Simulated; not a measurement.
# Phonons of BP, coloured by their Grüneisen parameters

BP, cubic, space group F4̄3m (No. 216), with a = 4.547 Å. Phonons computed with PBE in Quantum ESPRESSO and phonopy by finite displacements in a 3 × 3 × 3 supercell (a plane-wave cutoff of 544 eV and 9 × 9 × 9 k-points for the unit cell).

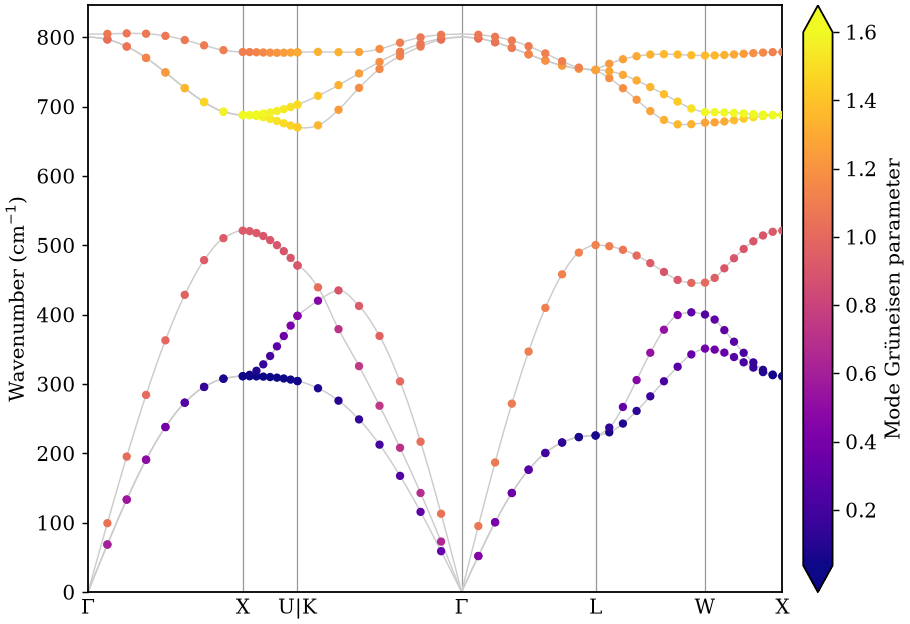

The Grüneisen parameter of a mode, −d ln ω / d ln V, tells how its frequency responds to a change of volume; here it comes from phonons at 98.5 and 101.5 % of the volume. Apart from Γ itself it runs on this path from 0.03 (at X, 311 cm⁻¹) to 1.61 (at X, 688 cm⁻¹). All the modes shown soften when the crystal expands.

Wall times in the study that this comes from, which may hold more runs than are used here (PBE, BP, cutoff 40 Ry), on shared hosts:

| program | run | atoms | k-mesh | supercell | hardware | runs | wall time |
| --- | --- | --- | --- | --- | --- | --- | --- |
| Quantum ESPRESSO's pw.x | SCF | 2 | 6×6×6 | – | 8 MPI ranks of Arm Neoverse V1 | 1 | 1.2 s |
| Quantum ESPRESSO's pw.x | cell relaxation | 2 | 10×10×10 | – | 8 MPI ranks of Arm Neoverse V1 | 1 | 4.1 s |
| Quantum ESPRESSO's pw.x | SCF | 2 | 12×12×12 | – | 8 MPI ranks of Arm Neoverse V1 | 6 | 1.9 to 2.1 s each |
| Quantum ESPRESSO's ph.x | phonons by linear response | 2 | 12×12×12 | – | 8 MPI ranks of Arm Neoverse V1 | 6 | 16 to 18 s each |
| Quantum ESPRESSO's pw.x | SCF | 54 in the unit cell | 3×3×3 | 3×3×3 | 4 MPI ranks of Arm Neoverse V1 | 7 | 11 to 14 min each |

Each time is that of one step. Some steps read the files of earlier runs, which need not all be listed here.

[This study's Quantum ESPRESSO runs used version 7.5.]
